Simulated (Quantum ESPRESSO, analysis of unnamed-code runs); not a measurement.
# V_Cl in LiCl (Fm-3m): configuration coordinates (+1/0) (Quantum ESPRESSO)

How strongly does a change of charge (+1/0) at V_Cl couple to the lattice of LiCl (Fm-3m)? Model: a cell of 54 host atoms with 1 Cl taken out.

Main program and level: Quantum ESPRESSO 7.5; Quantum ESPRESSO plane-wave DFT, LDA, GBRV 1.5 LDA potentials; two charge states of a defect supercell and the line between their minima.

**1. Starting point**

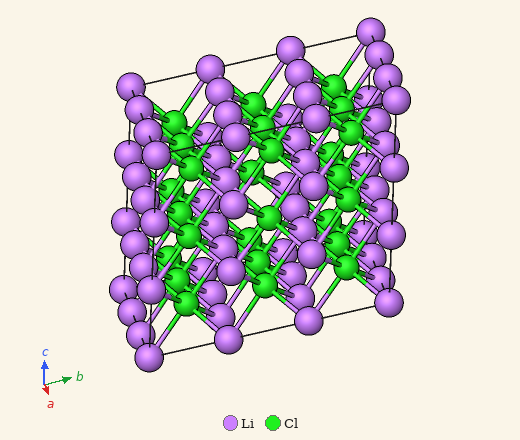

The starting structure, seen slightly off an axis (lithium purple, chlorine green). Bonds to atoms that aren't drawn are left out. Some periodic images of atoms are drawn too.

The cell holds 53 atoms: 27 Li and 26 Cl. Its edges and angles: a = 10.527 Å, b = 10.527 Å, c = 10.527 Å, α = 60.0°, β = 60.0°, γ = 60.0°. It derives from LiCl. Nearest the centre at fractional (0.500, 0.500, 0.500): Li34 at 2.45 Å, Li44 at 2.47 Å, Li46 at 2.48 Å, Li32 at 2.48 Å, Li50 at 2.48 Å, Li28 at 2.48 Å, Cl33 at 3.48 Å, Cl16 at 3.48 Å. The cell carries charge +1.

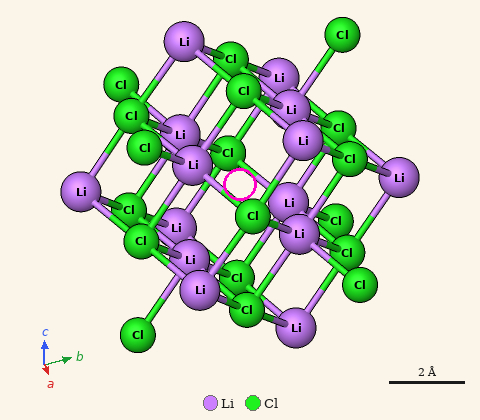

The atoms within 5 Å of the centre. A ring marks the centre wherever it is empty.

The host's cell was relaxed beforehand at this level; the supercell's shortest repeat is 10.5 Å, and it is sampled at the zone centre.

**2. Relaxation at charge +1**

Each charge is relaxed from slightly displaced atoms, without symmetry and at a held total moment; a net charge is offset by a uniform background.

pw.in

```
&CONTROL
  calculation = 'relax'
  prefix = 'pwscf'
  outdir = './tmp'
  pseudo_dir = './pseudo'
  tprnfor = .true.
  disk_io = 'low'
  nstep = 90
  forc_conv_thr = 0.00047
  etot_conv_thr = 0.0001
/
&SYSTEM
  ibrav = 0
  nat = 53
  ntyp = 2
  ecutwfc = 45
  ecutrho = 360
  nbnd = 139
  occupations = 'smearing'
  smearing = 'fd'
  degauss = 0.00073499
  tot_charge = 1
  nosym = .true.
/
&ELECTRONS
  conv_thr = 5d-08
  electron_maxstep = 100
  mixing_beta = 0.5
/
&IONS
  ion_dynamics = 'bfgs'
/
ATOMIC_SPECIES
Li     6.9400 li_lda_v1.4.uspp.F.UPF
Cl    35.4500 cl_lda_v1.4.uspp.F.UPF
CELL_PARAMETERS angstrom
   0.0000000000    7.4438478534    7.4438478534
   7.4438478534    0.0000000000    7.4438478534
   7.4438478534    7.4438478534    0.0000000000
ATOMIC_POSITIONS crystal
Li     0.0000235539   -0.0005759655    0.0005784443
Cl     0.1661067491    0.1652283303    0.1663103831
Li     0.0007938083   -0.0017856472    0.3352401751
Cl     0.1681449384    0.1659075533    0.4995088026
Li    -0.0010731689    0.0010142239    0.6658648616
Cl     0.1641506962    0.1682605016    0.8331405947
Li    -0.0012393288    0.3308614061   -0.0013592017
Cl     0.1658998344    0.5013134535    0.1648794841
Li    -0.0028820193    0.3311438632    0.3358386705
Cl     0.1672747201    0.4996202740    0.4992942130
Li     0.0000744206    0.3312871118    0.6656295317
Cl     0.1677368805    0.4973025337    0.8344009224
Li     0.0003358254    0.6651548357    0.0014462970
Cl     0.1669547716    0.8331737543    0.1666011566
Li     0.0026800851    0.6667247287    0.3308066774
Cl     0.1692116019    0.8310289069    0.4991867956
Li     0.0034298256    0.6647728606    0.6672678542
Cl     0.1685311205    0.8326309591    0.8316190362
Li     0.3341445822   -0.0009452870    0.0005648747
Cl     0.5000963340    0.1652088145    0.1694690806
Li     0.3327900883    0.0007997019    0.3329429733
Cl     0.5004148026    0.1658565122    0.4984178544
Li     0.3322481389   -0.0015818290    0.6700595829
Cl     0.4994449705    0.1632067972    0.8351919294
Li     0.3349684735    0.3342311876   -0.0018311817
Cl     0.4986043577    0.5006529299    0.1674029455
Li     0.3346891844    0.3311149748    0.3350475264
Li     0.3338728718    0.3325504319    0.6668376258
Cl     0.4990646930    0.5009120902    0.8320236983
Li     0.3356132001    0.6657028300    0.0000699820
Cl     0.5003553153    0.8322931514    0.1676581972
Li     0.3328556131    0.6683199530    0.3338001730
Cl     0.4999489872    0.8299824682    0.5007496032
Li     0.3341705258    0.6640160419    0.6652159268
Cl     0.5012584022    0.8303989366    0.8365983107
Li     0.6679990026   -0.0003388714   -0.0009184292
Cl     0.8340113483    0.1674041756    0.1655736842
Li     0.6650215852    0.0014855242    0.3328954682
Cl     0.8324971404    0.1680264579    0.4987113148
Li     0.6687046944   -0.0016496280    0.6665874378
Cl     0.8325283619    0.1672326290    0.8329473313
Li     0.6679051175    0.3328260362   -0.0035183352
Cl     0.8345716839    0.4952431134    0.1671343058
Li     0.6658372121    0.3357325226    0.3324590379
Cl     0.8329115380    0.5029389386    0.4973249395
Li     0.6648718003    0.3345762347    0.6683289305
Cl     0.8336187718    0.5019283093    0.8310828782
Li     0.6663627967    0.6653719755    0.0002007168
Cl     0.8339433175    0.8352564530    0.1634819553
Li     0.6678085497    0.6655516339    0.3341378663
Cl     0.8331393683    0.8323983841    0.4995356658
Li     0.6659783657    0.6667505993    0.6665987723
Cl     0.8355759097    0.8344238266    0.8294648923
K_POINTS gamma
```

On the command line:

```console
$ OMP_NUM_THREADS=1 mpirun -n 4 pw.x -in pw.in > pw.out
```

Log:

```text
[shortened: banners, details of potentials and solvers, and blank lines are left out]
     gamma-point specific algorithms are used
     bravais-lattice index     =            0
     lattice parameter (alat)  =      19.8935  a.u.
     unit-cell volume          =    5566.9723 (a.u.)^3
     number of atoms/cell      =           53
     number of atomic types    =            2
     number of electrons       =       262.00
     number of Kohn-Sham states=          139
     kinetic-energy cutoff     =      45.0000  Ry
     charge density cutoff     =     360.0000  Ry
     scf convergence threshold =      5.0E-08
     mixing beta               =       0.5000
     number of iterations used =            8  plain     mixing
     energy convergence thresh.=      1.0E-04
     force convergence thresh. =      4.7E-04
     Exchange-correlation=  SLA  PZ   NOGX NOGC
                           (   1   1   0   0   0   0   0)
     nstep                     =           90
     crystal axes: (cart. coord. in units of alat)
               a(1) = (   0.000000   0.707107   0.707107 )
               a(2) = (   0.707107   0.000000   0.707107 )
               a(3) = (   0.707107   0.707107   0.000000 )
     PseudoPot. # 1 for Li read from file:
     li_lda_v1.4.uspp.F.UPF
     Pseudo is Ultrasoft, Zval =  3.0
     PseudoPot. # 2 for Cl read from file:
     cl_lda_v1.4.uspp.F.UPF
     Pseudo is Ultrasoft + core correction, Zval =  7.0
[...]
atomic species   valence    mass     pseudopotential
     Li                3.00     6.94000     Li( 1.00)
     Cl                7.00    35.45000     Cl( 1.00)
     No symmetry found
     site n.     atom                  positions (alat units)
         1        Li     tau(   1) = (   0.0000018   0.0004257  -0.0003906  )
         2        Cl     tau(   2) = (   0.2344333   0.2350544   0.2342893  )
         3        Li     tau(   3) = (   0.2357880   0.2376119  -0.0007013  )
         4        Cl     tau(   4) = (   0.4705204   0.4721025   0.2362108  )
[...]
number of k points=     1  Fermi-Dirac smearing, width (Ry)=  0.0007
                       cart. coord. in units 2pi/alat
        k(    1) = (   0.0000000   0.0000000   0.0000000), wk =   2.0000000
     Dense  grid:   320795 G-vectors     FFT dimensions: ( 125, 125, 125)
     Smooth grid:   113597 G-vectors     FFT dimensions: (  90,  90,  90)
     starting charge     250.8295, renormalised to     262.0000
     Self-consistent Calculation
     iteration #  1     ecut=    45.00 Ry     beta= 0.50
     total energy              =   -1258.90720280 Ry
     estimated scf accuracy    <       0.44634199 Ry
     iteration #  2     ecut=    45.00 Ry     beta= 0.50
     total energy              =   -1258.86827224 Ry
     estimated scf accuracy    <       0.08458952 Ry
     iteration #  3     ecut=    45.00 Ry     beta= 0.50
     total energy              =   -1258.88561288 Ry
     estimated scf accuracy    <       0.00127832 Ry
[...]
estimated scf accuracy    <       0.00004592 Ry
     iteration #  6     ecut=    45.00 Ry     beta= 0.50
     total energy              =   -1258.88755956 Ry
     estimated scf accuracy    <       0.00000932 Ry
     iteration #  7     ecut=    45.00 Ry     beta= 0.50
     total energy              =   -1258.88756181 Ry
     estimated scf accuracy    <       0.00000024 Ry
     iteration #  8     ecut=    45.00 Ry     beta= 0.50
     End of self-consistent calculation
          k = 0.0000 0.0000 0.0000 ( 14238 PWs)   bands (ev):
   -40.7928 -40.7518 -40.7165 -40.7097 -40.6976 -40.6745 -40.0631 -40.0473
   -40.0363 -40.0340 -40.0327 -40.0262 -40.0248 -40.0190 -40.0189 -40.0136
   -40.0126 -40.0089 -40.0050 -39.9909 -39.9866 -39.9776 -39.9760 -39.9684
   -39.9642 -39.9333 -39.8582 -11.4730 -11.0971 -11.0603 -11.0547 -11.0505
[...]
the Fermi energy is     2.9864 ev
!    total energy              =   -1258.88756215 Ry
     estimated scf accuracy    <       0.00000003 Ry
     smearing contrib. (-TS)   =       0.00000000 Ry
     internal energy E=F+TS    =   -1258.88756215 Ry
     The total energy is F=E-TS. E is the sum of the following terms:
     one-electron contribution =    -274.04174276 Ry
     hartree contribution      =     201.53658151 Ry
     xc contribution           =    -333.52959147 Ry
     ewald contribution        =    -852.85280943 Ry
     convergence has been achieved in   8 iterations
     Forces acting on atoms (cartesian axes, Ry/au):
     atom    1 type  1   force =    -0.00030459    0.00042241    0.00011142
     atom    2 type  2   force =     0.00118710    0.00209481    0.00154504
     atom    3 type  1   force =    -0.00477894   -0.00575397   -0.00001685
     atom    4 type  2   force =     0.00064036   -0.00168985   -0.00165929
[...]
Total force =     0.102400     Total SCF correction =     0.000414
     BFGS Geometry Optimization
     Energy error            =      1.0E-02 Ry
     Gradient error          =      3.4E-02 Ry/Bohr
     number of scf cycles    =   1
     number of bfgs steps    =   0
     energy             new  =   -1258.8875621455 Ry
     new trust radius        =       0.0336557874 bohr
     new conv_thr            =       0.0000000500 Ry
ATOMIC_POSITIONS (crystal)
Li               0.0000533550       -0.0005978462        0.0005786722
Cl               0.1661939311        0.1652509840        0.1663721196
Li               0.0007585522       -0.0017515889        0.3348663859
Cl               0.1680031331        0.1659314009        0.4995304779
[...]
Self-consistent Calculation
[...]
k = 0.0000 0.0000 0.0000 ( 14238 PWs)   bands (ev):
[...]
the Fermi energy is     3.0308 ev
!    total energy              =   -1258.94700265 Ry
[...]
convergence has been achieved in   7 iterations
     Forces acting on atoms (cartesian axes, Ry/au):
[...]
Total force =     0.004186     Total SCF correction =     0.000053
[...]
number of scf cycles    =  14
     number of bfgs steps    =  13
     energy             old  =   -1258.9468748088 Ry
     energy             new  =   -1258.9470026487 Ry
     CASE: energy            _new < energy            _old
     new trust radius        =       0.0124057661 bohr
[...]
ATOMIC_POSITIONS (crystal)
[...]
Self-consistent Calculation
     iteration #  1     ecut=    45.00 Ry     beta= 0.50
     total energy              =   -1258.94704597 Ry
     estimated scf accuracy    <       0.00007191 Ry
     iteration #  2     ecut=    45.00 Ry     beta= 0.50
     total energy              =   -1258.94706799 Ry
     estimated scf accuracy    <       0.00000615 Ry
     iteration #  3     ecut=    45.00 Ry     beta= 0.50
     total energy              =   -1258.94706858 Ry
     estimated scf accuracy    <       0.00000084 Ry
[...]
estimated scf accuracy    <       0.00000001 Ry
     iteration #  6     ecut=    45.00 Ry     beta= 0.50
     total energy              =   -1258.94706909 Ry
     estimated scf accuracy    <          1.3E-09 Ry
     iteration #  7     ecut=    45.00 Ry     beta= 0.50
     total energy              =   -1258.94706909 Ry
     estimated scf accuracy    <          8.2E-10 Ry
     iteration #  8     ecut=    45.00 Ry     beta= 0.50
     End of self-consistent calculation
          k = 0.0000 0.0000 0.0000 ( 14238 PWs)   bands (ev):
   -40.2536 -40.2498 -40.2487 -40.2479 -40.2474 -40.2470 -40.1535 -40.1523
   -40.1515 -40.1512 -40.1508 -40.1507 -40.1504 -40.1498 -40.1497 -40.1488
   -40.1487 -40.1484 -40.0614 -40.0611 -40.0597 -40.0595 -40.0590 -40.0588
   -40.0585 -40.0582 -40.0086 -11.5014 -11.0384 -11.0381 -11.0375 -11.0026
[...]
the Fermi energy is     3.0316 ev
!    total energy              =   -1258.94706909 Ry
     estimated scf accuracy    <          1.3E-10 Ry
     smearing contrib. (-TS)   =       0.00000000 Ry
     internal energy E=F+TS    =   -1258.94706909 Ry
     The total energy is F=E-TS. E is the sum of the following terms:
     one-electron contribution =    -280.08202016 Ry
     hartree contribution      =     204.17877116 Ry
     xc contribution           =    -333.63009592 Ry
     ewald contribution        =    -849.41372417 Ry
     convergence has been achieved in   8 iterations
     Forces acting on atoms (cartesian axes, Ry/au):
     atom    1 type  1   force =     0.00004530    0.00009035    0.00001279
     atom    2 type  2   force =     0.00000904    0.00009221    0.00022438
     atom    3 type  1   force =    -0.00003638    0.00003656    0.00007497
     atom    4 type  2   force =     0.00005000   -0.00002090    0.00006366
[...]
Total force =     0.001958     Total SCF correction =     0.000040
     Energy error            =      6.6E-05 Ry
     Gradient error          =      3.9E-04 Ry/Bohr
     bfgs converged in  15 scf cycles and  14 bfgs steps
     (criteria: energy <  1.0E-04 Ry, force <  4.7E-04 Ry/Bohr)
     End of BFGS Geometry Optimization
     Final energy             =   -1258.9470690941 Ry
Begin final coordinates
ATOMIC_POSITIONS (crystal)
Li               0.0001271685       -0.0004286896       -0.0003266054
Cl               0.1662727073        0.1657813008        0.1664896565
Li              -0.0001566837       -0.0003822801        0.3339608251
Cl               0.1666232261        0.1657389606        0.5005611530
[...]
End final coordinates
   JOB DONE.
```

It took 6.1 min on 4 MPI ranks of Arm Neoverse V2, shared host; peak memory 1.8 GiB.

The steps of the relaxation:

```csv
step,energy less that of the first step (eV)
0,0.0000
1,-0.1351
2,-0.2640
3,-0.4224
4,-0.5918
5,-0.7133
6,-0.7320
7,-0.7531
8,-0.7807
9,-0.7987
10,-0.8027
11,-0.8052
12,-0.8070
13,-0.8087
14,-0.8096
```

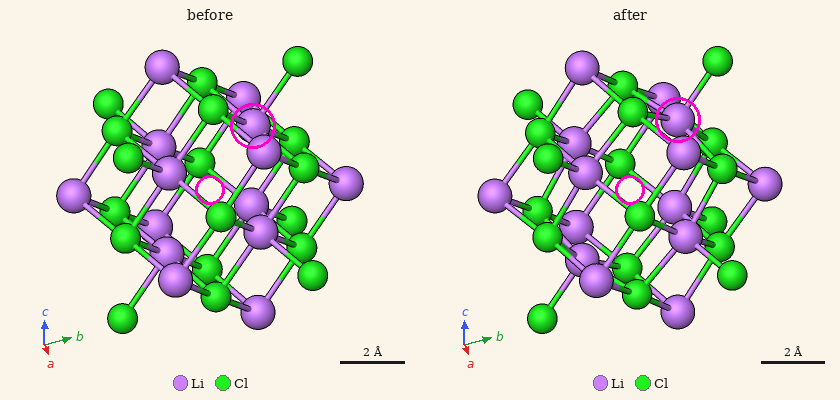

Before and after: the atoms that start within 5 Å of the centre. Li34, which moves most, is ringed if it is among them. A ring with no atom in it marks the empty centre.

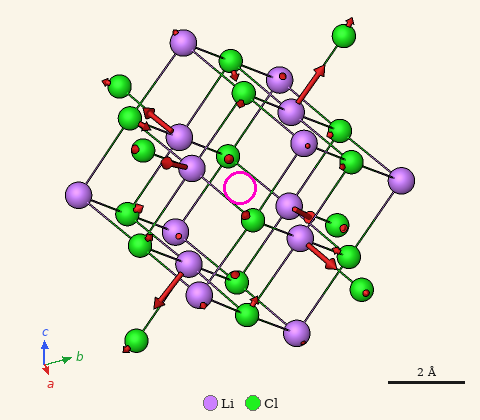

Displacements in the relaxation near the centre, exaggerated; the longest in the cell stands for 0.27 Å. A ring marks the centre wherever it is empty.

The atoms that moved most (Å):

```csv
atom,dx,dy,dz,length
Li34,0.271,0.004,0.008,0.271
Li44,-0.262,0.008,-0.015,0.262
Li28,-0.004,-0.002,-0.251,0.251
Li50,-0.004,-0.012,0.249,0.249
Li32,-0.020,-0.246,-0.007,0.247
Li46,-0.023,0.244,0.001,0.245
Cl24,0.007,-0.048,0.066,0.082
Cl43,0.066,-0.013,-0.017,0.070
```

Levels next to the filling edge at the end (bands from 1, the run's own zero):

```csv
spin,band,energy (eV),filled by count
both,127,1.991,yes
both,128,1.992,yes
both,129,2.158,yes
both,130,2.159,yes
both,131,2.160,yes
both,132,7.023,no
both,133,8.919,no
both,134,9.049,no
both,135,9.049,no
both,136,9.050,no
```

First to last step the energy falls by 0.810 eV; the largest move, 0.27 Å, is that of Li34.

**3. Relaxation at charge 0**

The state with one electron more starts from the ideal cell with other random displacements.

pw.in

```
&CONTROL
  calculation = 'relax'
  prefix = 'pwscf'
  outdir = './tmp'
  pseudo_dir = './pseudo'
  tprnfor = .true.
  disk_io = 'low'
  nstep = 90
  forc_conv_thr = 0.00047
  etot_conv_thr = 0.0001
/
&SYSTEM
  ibrav = 0
  nat = 53
  ntyp = 2
  ecutwfc = 45
  ecutrho = 360
  nbnd = 140
  occupations = 'smearing'
  smearing = 'fd'
  degauss = 0.00073499
  nspin = 2
  starting_magnetization(1) = 0.1667
  starting_magnetization(2) = 0.0714
  tot_magnetization = 1
  nosym = .true.
/
&ELECTRONS
  conv_thr = 5d-08
  electron_maxstep = 100
  mixing_beta = 0.3
/
&IONS
  ion_dynamics = 'bfgs'
/
ATOMIC_SPECIES
Li     6.9400 li_lda_v1.4.uspp.F.UPF
Cl    35.4500 cl_lda_v1.4.uspp.F.UPF
CELL_PARAMETERS angstrom
   0.0000000000    7.4438478534    7.4438478534
   7.4438478534    0.0000000000    7.4438478534
   7.4438478534    7.4438478534    0.0000000000
ATOMIC_POSITIONS crystal
Li    -0.0000458777    0.0007256196   -0.0020782128
Cl     0.1635736914    0.1693394523    0.1668296567
[... 25 atom lines left out ...]
Li     0.3344627016    0.3320377640    0.6670349055
[... 3 atom lines left out ...]
Li     0.3308557985    0.6667814201    0.3359058189
[... 1 atom line left out ...]
Li     0.3332697969    0.6668075830    0.6666224730
[... 9 atom lines left out ...]
Li     0.6650032755    0.3313358053    0.3342119886
[... 1 atom line left out ...]
Li     0.6663208164    0.3341134125    0.6672344759
[... 3 atom lines left out ...]
Li     0.6658754241    0.6667603228    0.3342606962
[... 2 atom lines left out ...]
Cl     0.8313807105    0.8348116080    0.8320759008
K_POINTS gamma
```

Log:

```text
[shortened: banners, details of potentials and solvers, and blank lines are left out]
[banner, memory and clock lines left out]
     gamma-point specific algorithms are used
     bravais-lattice index     =            0
     lattice parameter (alat)  =      19.8935  a.u.
     unit-cell volume          =    5566.9723 (a.u.)^3
     number of atoms/cell      =           53
     number of atomic types    =            2
     number of electrons       =       263.00 (up: 132.00, down: 131.00)
     number of Kohn-Sham states=          140
     kinetic-energy cutoff     =      45.0000  Ry
     charge density cutoff     =     360.0000  Ry
     scf convergence threshold =      5.0E-08
     mixing beta               =       0.3000
     number of iterations used =            8  plain     mixing
     energy convergence thresh.=      1.0E-04
     force convergence thresh. =      4.7E-04
     Exchange-correlation=  SLA  PZ   NOGX NOGC
                           (   1   1   0   0   0   0   0)
     nstep                     =           90
     crystal axes: (cart. coord. in units of alat)
               a(1) = (   0.000000   0.707107   0.707107 )
               a(2) = (   0.707107   0.000000   0.707107 )
               a(3) = (   0.707107   0.707107   0.000000 )
     PseudoPot. # 1 for Li read from file:
     li_lda_v1.4.uspp.F.UPF
     Pseudo is Ultrasoft, Zval =  3.0
     PseudoPot. # 2 for Cl read from file:
     cl_lda_v1.4.uspp.F.UPF
     Pseudo is Ultrasoft + core correction, Zval =  7.0
[...]
atomic species   valence    mass     pseudopotential
     Li                3.00     6.94000     Li( 1.00)
[...]
number of bfgs steps    =  12
     energy             old  =   -1258.4643542353 Ry
     energy             new  =   -1258.4643671664 Ry
     CASE: energy            _new < energy            _old
     new trust radius        =       0.0037818198 bohr
[...]
ATOMIC_POSITIONS (crystal)
Li              -0.0001948280        0.0006841834       -0.0006313507
[...]
Self-consistent Calculation
     iteration #  1     ecut=    45.00 Ry     beta= 0.30
     total energy              =   -1258.46438256 Ry
     estimated scf accuracy    <       0.00000563 Ry
     total magnetization       =     1.00 Bohr mag/cell
[...]
iteration #  8     ecut=    45.00 Ry     beta= 0.30
[...]
k = 0.0000 0.0000 0.0000 ( 14238 PWs)   bands (ev):
   -40.2092 -40.2074 -40.2056 -40.2050 -40.2044 -40.2040 -40.2034 -40.2030
[...]
k = 0.0000 0.0000 0.0000 ( 14238 PWs)   bands (ev):
   -40.2090 -40.2074 -40.2046 -40.2042 -40.2036 -40.2032 -40.2024 -40.2018
[...]
the spin up/dw Fermi energies are     7.6800    3.0359 ev
!    total energy              =   -1258.46438331 Ry
     estimated scf accuracy    <          3.2E-10 Ry
[...]
total magnetization       =     1.00 Bohr mag/cell
     absolute magnetization    =     1.02 Bohr mag/cell
     convergence has been achieved in   8 iterations
     Forces acting on atoms (cartesian axes, Ry/au):
     atom    1 type  1   force =    -0.00009182    0.00010338   -0.00017146
[...]
Total force =     0.001894     Total SCF correction =     0.000063
[...]
bfgs converged in  14 scf cycles and  13 bfgs steps
[...]
End of BFGS Geometry Optimization
     Final energy             =   -1258.4643833109 Ry
[...]
ATOMIC_POSITIONS (crystal)
Li              -0.0001948280        0.0006841834       -0.0006313507
```

Wall time 12 min (4 MPI ranks); peak memory 1.9 GiB; 47 min of CPU time.

Relaxation path:

```csv
step,energy less that of the first step (eV)
0,0.0000
1,-0.0078
2,-0.0154
3,-0.0252
4,-0.0363
5,-0.0448
6,-0.0459
7,-0.0466
8,-0.0477
9,-0.0491
10,-0.0495
11,-0.0497
12,-0.0499
13,-0.0501
```

The atoms that moved most (Å):

```csv
atom,dx,dy,dz,length
Cl31,0.027,0.054,-0.004,0.060
Cl16,-0.036,-0.017,0.014,0.042
Cl45,-0.022,-0.025,-0.019,0.038
Cl22,0.030,-0.013,0.009,0.034
Cl26,-0.018,0.025,-0.013,0.034
Cl14,0.006,-0.027,0.019,0.033
Cl43,0.007,-0.004,-0.031,0.032
Li30,0.001,0.031,0.009,0.032
```

(Part 1 of 2 ends here.)

[Logs are printed without paths, hosts, clocks, repeated set-up lines and the standing remarks that a program may print on its own settings, such as how far it seeks lower states.]

[Hosts, paths, dates, database ids (printed as entryN), source tags and the programs' standing remarks are cut or masked in the printed files.]
